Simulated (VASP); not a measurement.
# Band structure of TiSb₂

TiSb₂ (space group I4/mcm, No. 140), a = 6.575 Å and c = 5.687 Å. The plot shows bands computed with LDA in VASP (5 × 5 × 5 k-points). Zero is the Fermi level.

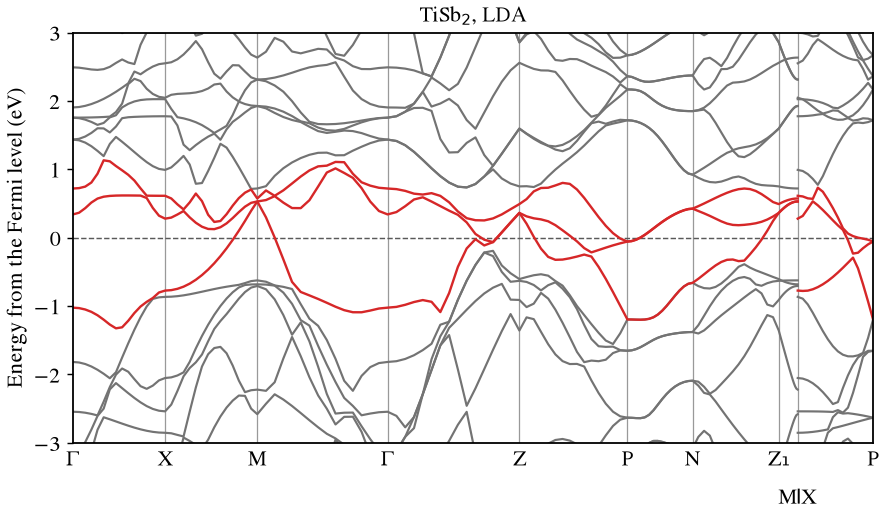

There is no gap: three bands pass through the Fermi level on the path. The lowest of them runs from −1.33 eV between Γ and X (about 47 % of the way from Γ) to 0.53 eV at M. Another, higher up, runs from −0.23 eV between P and X (about 27 % of the way from P) to 1.01 eV between Γ and M (about 40 % of the way from Γ). The run leaves out spin–orbit coupling, which for Sb splits and shifts bands noticeably.

Measured cost: 64 s on 4 MPI ranks of Intel Xeon Platinum 8259CL at 2.50GHz (Skylake/Cascade Lake), shared host (VASP, SCF and bands, LDA, TiSb2, 6 atoms, k-mesh 5×5×5, cutoff 400 eV).
